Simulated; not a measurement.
# WN₂: zone-centre modes as displacements

WN₂ in the hexagonal space group P6̄m2, a = 2.874 Å and c = 3.869 Å. The arrows show how the atoms move in one of the vibrations at the zone centre; half a period later all arrows turn round. Modes computed with LDA by linear response (a plane-wave cutoff of 980 eV and 9 × 9 × 6 k-points).

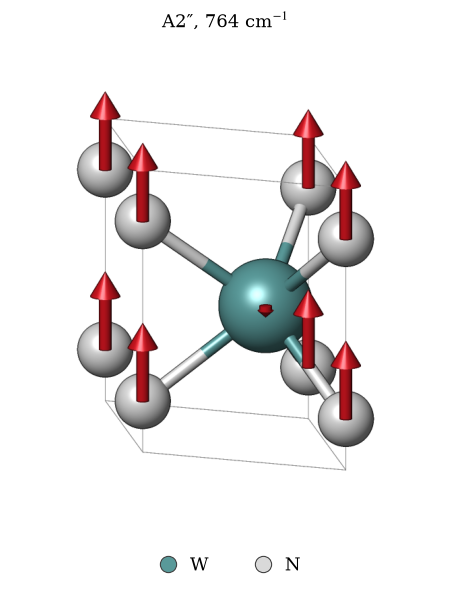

The A2″ mode at 764 cm⁻¹: N has 87 % of the kinetic energy. For polar vibrations these are the transverse frequencies; the longitudinal partner, which the crystal's own electric field lifts, lies higher.

The structure is taken as given: this run doesn't tell whether it is the form that the compound takes at room conditions.

Cost of the run (DFPT phonons and Raman tensors, LDA, WN2, 3 atoms, k-mesh 9×9×6, cutoff 979.6 eV): 2.3 min of wall time on 8 threads of Arm Neoverse V1, shared host.
